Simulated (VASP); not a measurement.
# NiTe2 (Melonite): structure and properties in VASP

What structure and properties does r2SCAN + rVV10 give NiTe2 (Melonite), and how near are they to the measured ones? The steps: relaxing cell and atoms (r2SCAN + rVV10), single point with fields (r2SCAN + rVV10), band structure (r2SCAN + rVV10), density of states (r2SCAN + rVV10), zone-centre phonons (r2SCAN + rVV10) and band structure (r2SCAN + rVV10 + SOC). The start is a cell from a database of measured crystal structures.

Main program and level: VASP 6.6.1; r2SCAN with rVV10, spin-polarised from a ferromagnetic start (one magnetic atom a cell); plane waves and PAW (Ni, Te), in the first sound run; inputs show where later runs differ.

**Measured values to reproduce.**

“Topological Type-II Dirac Fermions Approaching the Fermi Level in a Transition Metal Dichalcogenide NiTe2” (2018, arxiv:1808.07610) reports for NiTe2, CdI2-type trigonal (1T), by powder XRD, Rietveld (crystals grown from Te solution, 300 K): lattice constant a (a from Rietveld refinement) 3.855 ± 0.0009 Å; Raman mode (Eg (tentative assignment)) about 76 cm⁻¹ [tentative assignment: paper says the peak is probably the Eg mode].

The database entry behind the starting cell differs from later determinations by our own check (c about 0.7 % long), so it need not match the best structure at ambient conditions.

**1. The structure**

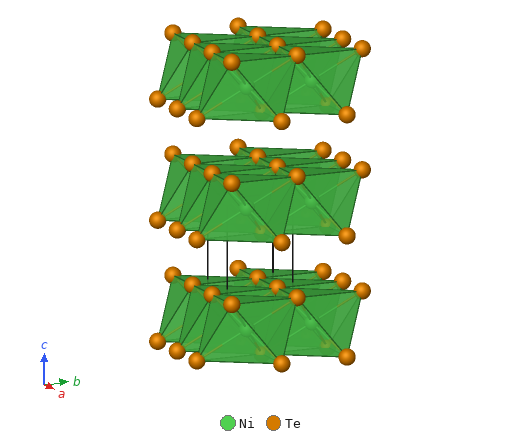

Start, viewed slightly off an axis; nickel green, tellurium orange. 2×1×2 cells are drawn. Some periodic images of atoms are drawn too.

Coordinates:

```xyz
3
Lattice="3.8610 0.0000 0.0000 -1.9305 3.3437 0.0000 0.0000 0.0000 5.2970" Properties=species:S:1:pos:R:3 pbc="T T T"
Ni    0.0000    0.0000    0.0000
Te    0.0000    2.2291    1.3242
Te    1.9305    1.1146    3.9727
```

**2. Relaxing cell and atoms (r2SCAN + rVV10)**

The start need not lie at this functional's minimum. ISIF = 3 frees volume, shape and positions, and EDIFFG sets the threshold on forces and stress at which the search stops. r2SCAN adds the kinetic-energy density, costs more than a GGA and is run with LASPH. LUSE_VDW switches on a nonlocal correlation term for dispersion.

File INCAR:

```
SYSTEM = NiTe2
PREC = Accurate
ENCUT = 400
EDIFF = 1E-06
NELM = 100
ISMEAR = 0
SIGMA = 0.05
LREAL = .FALSE.
ALGO = Normal
METAGGA = R2SCAN
LUSE_VDW = .TRUE.
IVDW_NL = 2
BPARAM = 11.95
CPARAM = 0.0093
LASPH = .TRUE.
NBANDS = 18
ISPIN = 2
MAGMOM = 1 0 0
LMAXMIX = 4
LORBIT = 11
LWAVE = .FALSE.
LCHARG = .FALSE.
KPAR = 2
IBRION = 2
NSW = 60
ISIF = 3
EDIFFG = -0.01
```

File POSCAR:

```
NiTe2
1.0
    3.8610000000      0.0000000000      0.0000000000
   -1.9305000000      3.3437240840      0.0000000000
    0.0000000000      0.0000000000      5.2970000000
Ni Te
1 2
Direct
    0.0000000000      0.0000000000      0.0000000000
    0.3333333333      0.6666666667      0.2500000000
    0.6666666667      0.3333333333      0.7500000000
```

File KPOINTS:

```
Automatic mesh
0
Gamma
8 8 5
0 0 0
```

The projector-augmented-wave data sets are Ni and Te (PBE family, release 64).

Started as:

```sh
> mpirun -np 2 vasp_std
```

The program printed:

```text
[banner, memory and clock lines left out]
running    2 mpi-ranks, on    1 nodes
 distrk:  each k-point on    1 cores,    2 groups
 distr:  one band on    1 cores,    1 groups

 POSCAR found type information on POSCAR NiTe
 POSCAR found :  2 types and       3 ions
|                                                                             |
|               ----> ADVICE to this user running VASP <----                  |
|                                                                             |
|     You have switched on vdW-DFT.                                           |
|     This routine was written and supplied by Jiri Klimes. We recommend      |
|     that you carefully read and cite the following publications:            |
|       J. Klimes, D.R. Bowler, A. Michelides                                 |
|          J. Phys.: Cond Matt. 22 022201 (2010)                              |
|       J. Klimes, D.R. Bowler, A. Michelides                                 |
|          Phys. Rev. B. 83, 195131 (2011)                                    |
|     and references therein.                                                 |
|                                                                             |

|                                                                             |
|               ----> ADVICE to this user running VASP <----                  |
|                                                                             |
|     You enforced a specific xc type in the INCAR file but a different       |
|     [... a line on the potential file left out ...]
|     I HOPE YOU KNOW WHAT YOU ARE DOING!                                     |
|                                                                             |

 LDA part: xc-table for (None), standard interpolation
 POSCAR, INCAR and KPOINTS ok, starting setup
 FFT: planning ... GRIDC
 FFT: planning ... GRID_SOFT
 FFT: planning ... GRID
 WAVECAR not read
 entering main loop
       N       E                     dE             d eps       ncg     rms          rms(c)
Total rVV10 correction in eV:      0.5422549    29.8114347
Total rVV10 correction in eV:      0.5422549    29.8114347
DAV:   1     0.496108515872E+02    0.49611E+02   -0.77147E+03  2896   0.918E+02
DAV:   2    -0.603078074039E+02   -0.10992E+03   -0.10513E+03  3066   0.211E+02
DAV:   3    -0.668865020379E+02   -0.65787E+01   -0.64711E+01  3620   0.591E+01
DAV:   4    -0.670098048414E+02   -0.12330E+00   -0.12319E+00  3556   0.798E+00
DAV:   5    -0.670129586302E+02   -0.31538E-02   -0.31536E-02  3720   0.132E+00    0.142E+01
Total rVV10 correction in eV:      0.5240268    29.8114369
Total rVV10 correction in eV:      0.5240268    29.8114369
DAV:   6    -0.682394591852E+02   -0.12265E+01   -0.40288E+01  3108   0.119E+02    0.229E+01
Total rVV10 correction in eV:      0.5314287    29.8114376
Total rVV10 correction in eV:      0.5314287    29.8114376
DAV:   7    -0.630750398664E+02    0.51644E+01   -0.77065E+00  3666   0.659E+01    0.697E+00
Total rVV10 correction in eV:      0.5328916    29.8114374
Total rVV10 correction in eV:      0.5328916    29.8114374
DAV:   8    -0.630475024367E+02    0.27537E-01   -0.31981E+00  3636   0.323E+01    0.523E+00
Total rVV10 correction in eV:      0.5320192    29.8114371
Total rVV10 correction in eV:      0.5320192    29.8114371
DAV:   9    -0.629175151357E+02    0.12999E+00   -0.63399E-01  3658   0.123E+01    0.155E+00
Total rVV10 correction in eV:      0.5330993    29.8114372
Total rVV10 correction in eV:      0.5330993    29.8114372
DAV:  10    -0.629184223680E+02   -0.90723E-03   -0.57176E-02  4084   0.327E+00    0.810E-01
Total rVV10 correction in eV:      0.5343708    29.8114372
Total rVV10 correction in eV:      0.5343708    29.8114372
DAV:  11    -0.629213053749E+02   -0.28830E-02   -0.92085E-03  4126   0.106E+00    0.359E-01
Total rVV10 correction in eV:      0.5353123    29.8114372
Total rVV10 correction in eV:      0.5353123    29.8114372
DAV:  12    -0.629224160926E+02   -0.11107E-02   -0.43257E-03  3922   0.948E-01    0.125E-01
Total rVV10 correction in eV:      0.5354627    29.8114372
Total rVV10 correction in eV:      0.5354627    29.8114372
DAV:  13    -0.629225997997E+02   -0.18371E-03   -0.83589E-04  4318   0.292E-01    0.666E-02
Total rVV10 correction in eV:      0.5355306    29.8114372
Total rVV10 correction in eV:      0.5355306    29.8114372
DAV:  14    -0.629226411549E+02   -0.41355E-04   -0.12608E-04  4320   0.121E-01    0.367E-02
Total rVV10 correction in eV:      0.5356332    29.8114372
Total rVV10 correction in eV:      0.5356332    29.8114372
DAV:  15    -0.629226569353E+02   -0.15780E-04   -0.14891E-04  3860   0.155E-01    0.256E-02
Total rVV10 correction in eV:      0.5356248    29.8114372
Total rVV10 correction in eV:      0.5356248    29.8114372
DAV:  16    -0.629226608285E+02   -0.38933E-05   -0.99757E-06  3114   0.320E-02    0.149E-02
Total rVV10 correction in eV:      0.5356267    29.8114372
Total rVV10 correction in eV:      0.5356267    29.8114372
DAV:  17    -0.629226607202E+02    0.10832E-06   -0.84338E-07  1590   0.168E-02
Total rVV10 correction in eV:      0.5356024    29.8114372
Total rVV10 correction in eV:      0.5356024    29.8114372
Total rVV10 correction in eV:      0.5356238    29.8114372
Total rVV10 correction in eV:      0.5356238    29.8114372
   1 F= -.62922661E+02 E0= -.62921895E+02  d E =-.629227E+02  mag=     0.2660
 curvature:   0.00 expect dE= 0.000E+00 dE for cont linesearch  0.000E+00
 trial: gam= 0.00000 g(F)=  0.317E-02 g(S)=  0.109E-01 ort = 0.000E+00 (trialstep = 0.100E+01)
 search vector abs. value=  0.141E-01
 bond charge predicted
       N       E                     dE             d eps       ncg     rms          rms(c)
Total rVV10 correction in eV:      0.5359103    29.8114372
Total rVV10 correction in eV:      0.5359103    29.8114372
DAV:   1    -0.630867686937E+02   -0.16411E+00   -0.16693E+00  3122   0.202E+01    0.423E+00
Total rVV10 correction in eV:      0.5280591    29.8114355
Total rVV10 correction in eV:      0.5280591    29.8114355
DAV:   2    -0.638297081726E+02   -0.74294E+00   -0.59321E+00  3168   0.456E+01    0.901E+00
Total rVV10 correction in eV:      0.5312139    29.8114357
Total rVV10 correction in eV:      0.5312139    29.8114357
DAV:   3    -0.629052857998E+02    0.92442E+00   -0.21820E+00  3340   0.348E+01    0.639E-01
Total rVV10 correction in eV:      0.5291342    29.8114356
Total rVV10 correction in eV:      0.5291342    29.8114356
DAV:   4    -0.629276037898E+02   -0.22318E-01   -0.13472E-01  3664   0.352E+00    0.791E-01
Total rVV10 correction in eV:      0.5278427    29.8114356
Total rVV10 correction in eV:      0.5278427    29.8114356
DAV:   5    -0.629235832437E+02    0.40205E-02   -0.15253E-02  3420   0.196E+00    0.269E-01
Total rVV10 correction in eV:      0.5276647    29.8114356
Total rVV10 correction in eV:      0.5276647    29.8114356
DAV:   6    -0.629235675687E+02    0.15675E-04   -0.13084E-03  4252   0.475E-01    0.163E-01
Total rVV10 correction in eV:      0.5276625    29.8114356
Total rVV10 correction in eV:      0.5276625    29.8114356
DAV:   7    -0.629235585336E+02    0.90351E-05   -0.10912E-04  3248   0.118E-01    0.121E-01
Total rVV10 correction in eV:      0.5275687    29.8114356
Total rVV10 correction in eV:      0.5275687    29.8114356
DAV:   8    -0.629235593763E+02   -0.84273E-06   -0.12567E-04  3176   0.143E-01    0.385E-02
Total rVV10 correction in eV:      0.5275797    29.8114356
Total rVV10 correction in eV:      0.5275797    29.8114356
DAV:   9    -0.629235633830E+02   -0.40067E-05   -0.11893E-05  3760   0.295E-02    0.212E-02
Total rVV10 correction in eV:      0.5275825    29.8114356
Total rVV10 correction in eV:      0.5275825    29.8114356
DAV:  10    -0.629235638140E+02   -0.43102E-06   -0.31199E-07  1556   0.552E-03
Total rVV10 correction in eV:      0.5275971    29.8114356
Total rVV10 correction in eV:      0.5275971    29.8114356
Total rVV10 correction in eV:      0.5275864    29.8114356
Total rVV10 correction in eV:      0.5275864    29.8114356
   2 F= -.62923564E+02 E0= -.62922834E+02  d E =-.903094E-03  mag=     0.2612
[...]
3 F= -.62926263E+02 E0= -.62925517E+02  d E =-.360189E-02  mag=     0.2631
[...]
4 F= -.62926838E+02 E0= -.62926134E+02  d E =-.575289E-03  mag=     0.2611
 trial-energy change:   -0.000575  1 .order   -0.000592   -0.000768   -0.000416
 step:   1.9790(harm=  1.9790)  dis= 0.00686  next Energy=   -62.927101 (dE=-0.838E-03)
 bond charge predicted
       N       E                     dE             d eps       ncg     rms          rms(c)
Total rVV10 correction in eV:      0.5322974    29.8114366
Total rVV10 correction in eV:      0.5322974    29.8114366
DAV:   1    -0.629278505808E+02   -0.10127E-02   -0.30033E-02  3164   0.159E+00    0.273E-01
Total rVV10 correction in eV:      0.5327805    29.8114367
Total rVV10 correction in eV:      0.5327805    29.8114367
DAV:   2    -0.629293906054E+02   -0.15400E-02   -0.14961E-02  3172   0.232E+00    0.465E-01
Total rVV10 correction in eV:      0.5326410    29.8114367
Total rVV10 correction in eV:      0.5326410    29.8114367
DAV:   3    -0.629270909161E+02    0.22997E-02   -0.82545E-03  3248   0.177E+00    0.957E-02
Total rVV10 correction in eV:      0.5328629    29.8114367
Total rVV10 correction in eV:      0.5328629    29.8114367
DAV:   4    -0.629270647032E+02    0.26213E-04   -0.46442E-04  3408   0.206E-01    0.418E-02
Total rVV10 correction in eV:      0.5328557    29.8114367
Total rVV10 correction in eV:      0.5328557    29.8114367
DAV:   5    -0.629270583334E+02    0.63698E-05   -0.37995E-05  3226   0.760E-02    0.186E-02
Total rVV10 correction in eV:      0.5328401    29.8114367
Total rVV10 correction in eV:      0.5328401    29.8114367
DAV:   6    -0.629270567856E+02    0.15478E-05   -0.47602E-06  3322   0.213E-02    0.853E-03
Total rVV10 correction in eV:      0.5328330    29.8114367
Total rVV10 correction in eV:      0.5328330    29.8114367
DAV:   7    -0.629270569598E+02   -0.17416E-06   -0.15595E-06  1804   0.123E-02
Total rVV10 correction in eV:      0.5328349    29.8114367
Total rVV10 correction in eV:      0.5328349    29.8114367
Total rVV10 correction in eV:      0.5328324    29.8114367
Total rVV10 correction in eV:      0.5328324    29.8114367
   5 F= -.62927057E+02 E0= -.62926430E+02  d E =-.794351E-03  mag=     0.2588
 curvature:  -1.05 expect dE=-0.110E-04 dE for cont linesearch -0.555E-06
 trial: gam= 0.01986 g(F)=  0.282E-07 g(S)=  0.105E-04 ort =-0.218E-04 (trialstep = 0.112E+01)
 search vector abs. value=  0.999E-05
 reached required accuracy - stopping structural energy minimisation
```

It took 8.2 min on 2 MPI ranks of Intel Xeon Platinum 8488C (Sapphire Rapids), shared host; peak memory 0.69 GiB; 16 min of CPU time.

The logs omit lines about the potential files and the build; timing stands in the text.

Parts of OUTCAR (step 2):

```text
ion  position               nearest neighbor table
   1  0.000  0.000  0.000-   2 2.59   3 2.59   2 2.59   3 2.59   3 2.59   2 2.59
   2  0.333  0.667  0.250-   1 2.59   1 2.59   1 2.59   3 3.46   3 3.46   3 3.46   3 3.46   3 3.46
                             3 3.46
   3  0.667  0.333  0.750-   1 2.59   1 2.59   1 2.59   2 3.46   2 3.46   2 3.46   2 3.46   2 3.46
                             2 3.46

  LATTYP: Found a hexagonal cell.
 ALAT       =     3.8610000000
 C/A-ratio  =     1.3719243719

 Subroutine GETGRP returns: Found 12 space group operations
 (whereof 12 operations were pure point group operations)

The static configuration has the point symmetry D_3d.

 Found     40 irreducible k-points:

   k-points           NKPTS =     40   k-points in BZ     NKDIM =     40   number of bands    NBANDS=     18

   dimension x,y,z NGX =    28 NGY =   28 NGZ =   36
   dimension x,y,z NGXF=    56 NGYF=   56 NGZF=   72

   ENCUT  =  400.0 eV  29.40 Ry    5.42 a.u.   6.30  6.30  8.64*2*pi/ulx,y,z

   NELECT =      22.0000    total number of electrons

 k-points in reciprocal lattice and weights: Automatic mesh
   0.00000000  0.00000000  0.00000000       0.003
   0.12500000 -0.00000000  0.00000000       0.019
   0.25000000 -0.00000000  0.00000000       0.019
   0.37500000 -0.00000000  0.00000000       0.019
   0.50000000 -0.00000000  0.00000000       0.009
   0.12500000  0.12500000  0.00000000       0.019
   0.25000000  0.12500000  0.00000000       0.038
   0.37500000  0.12500000  0.00000000       0.038
   0.25000000  0.25000000  0.00000000       0.019
[...]
0.25000000  0.25000000  0.40000000       0.038
   0.37500000  0.25000000  0.40000000       0.038

 average (electrostatic) potential at core
       1 -88.8987       2 -91.7238       3 -91.7238

 E-fermi :   8.0917

 spin component 1
 k-point     1 :       0.0000    0.0000    0.0000
  band No.  band energies     occupation
    ...
      4       4.0947      1.00000
      5       4.0948      1.00000
      6       5.5653      1.00000
      7       5.5653      1.00000
      8       6.0891      1.00000
      9       8.3235      0.00000
     10       8.3235      0.00000
     11       8.8999      0.00000
     12       8.8999      0.00000
     13      10.5727      0.00000
    ...

 k-point     2 :       0.1250   -0.0000    0.0000
  band No.  band energies     occupation
    ...
      6       5.4385      1.00000
      7       5.4996      1.00000
      8       6.0080      1.00000
      9       6.9862      1.00000
     10       7.5274      1.00000
     11       8.5787      0.00000
     12       9.5121      0.00000
     13      10.3242      0.00000
     14      12.9889      0.00000
     15      14.0458      0.00000
    ...

 k-point     3 :       0.2500   -0.0000    0.0000
  band No.  band energies     occupation
    ...
      7       5.3321      1.00000
      8       5.7203      1.00000
      9       6.1973      1.00000
     10       6.6053      1.00000
     11       7.4388      1.00000
     12       9.5147      0.00000
     13       9.9387      0.00000
     14      12.3204      0.00000
     15      15.1782      0.00000
     16      15.2210      0.00000
    ...

 k-point     4 :       0.3750   -0.0000    0.0000
  band No.  band energies     occupation
    ...
      7       5.1161      1.00000
      8       5.3936      1.00000
      9       5.9507      1.00000
     10       5.9571      1.00000
     11       6.3918      1.00000
     12       8.4405      0.00000
     13      10.0697      0.00000
     14      11.7159      0.00000
     15      14.5736      0.00000
     16      14.6468      0.00000
    ...

 k-point     5 :       0.5000   -0.0000    0.0000
  band No.  band energies     occupation
    ...
      8       4.9399      1.00000
      9       5.7130      1.00000
     10       5.7688      1.00000
     11       6.0494      1.00000
     12       7.9614      0.99988
     13      10.0913      0.00000
     14      11.5352      0.00000
     15      14.3802      0.00000
     16      14.3940      0.00000
     17      14.6431      0.00000
    ...

 k-point     6 :       0.1250    0.1250    0.0000
  band No.  band energies     occupation
    ...
      6       4.9515      1.00000
      7       5.2950      1.00000
      8       5.8085      1.00000
      9       6.3371      1.00000
     10       6.4452      1.00000
     11       8.7517      0.00000
     12       8.9480      0.00000
     13       9.9165      0.00000
     14      13.3053      0.00000
     15      13.7741      0.00000
    ...

  Total        0.0038164      0.0038164      0.0249431     -0.0000000      0.0000000      0.0000000
  in kB        0.0902420      0.0902420      0.5898013     -0.0000000      0.0000000      0.0000000
  external PRESSURE =       0.2567618 kB  Pullay stress =       0.0000000 kB

  energy-cutoff  :      400.00
  volume of cell :       67.76
      direct lattice vectors                 reciprocal lattice vectors
     3.858112283 -0.000000000  0.000000000     0.259194115  0.149645792  0.000000000
    -1.929056142  3.341223248  0.000000000     0.000000000  0.299291584  0.000000000
     0.000000000  0.000000000  5.256237840     0.000000000  0.000000000  0.190250143

 POSITION                                       TOTAL-FORCE (eV/Angst)
 -----------------------------------------------------------------------------------
     -0.00000      0.00000      0.00000        -0.000000      0.000000      0.000000
     -0.00000      2.22748      1.30266        -0.000000     -0.000000     -0.000541
      1.92906      1.11374      3.95358         0.000000      0.000000      0.000541
 -----------------------------------------------------------------------------------
    total drift:                               -0.000000     -0.000000     -0.000000

  FREE ENERGIE OF THE ION-ELECTRON SYSTEM (eV)
  ---------------------------------------------------
  free  energy   TOTEN  =       -62.9270569598 eV

  energy  without entropy=      -62.9258036972  energy(sigma->0) =      -62.92643033

 reached required accuracy - stopping structural energy minimisation

 total charge
# of ion       s       p       d       tot
------------------------------------------
    1        0.449   0.529   8.382   9.360
    2        1.405   1.905   0.063   3.374
    3        1.405   1.905   0.063   3.374
--------------------------------------------------
tot          3.260   4.339   8.509  16.107

 magnetization (x)
# of ion       s       p       d       tot
------------------------------------------
    1       -0.000  -0.002   0.229   0.227
    2        0.006  -0.002   0.000   0.005
    3        0.006  -0.002   0.000   0.005
--------------------------------------------------
tot          0.012  -0.006   0.230   0.237

[... 6 further parts left out ...]
```

The cell holds one magnetic atom, so no antiferromagnetic order fits into it. The k-mesh is coarse for a metal. The PAW data sets were made with PBE, which is usual practice but a small mismatch for other functionals. The run keeps the 12 symmetry operations of its start, so it cannot find a distortion of lower symmetry.

(Continued in part 2 of 6.)

[Lines on the potential files, build, host, timing and source positions are cut from VASP's logs without a mark.]

[Logs are printed without paths, hosts, clocks, repeated set-up lines and the standing remarks that a program may print on its own settings, such as how far it seeks lower states.]

[Hosts, paths, dates, database ids (printed as entryN), source tags and the programs' standing remarks are cut or masked in the printed files.]

[A measured line is paired with the nearest computed mode of its activity, which favours agreement.]

[In band tables of VASP the shares of atoms and orbitals are scaled to a sum of 1 inside the atoms' spheres.]
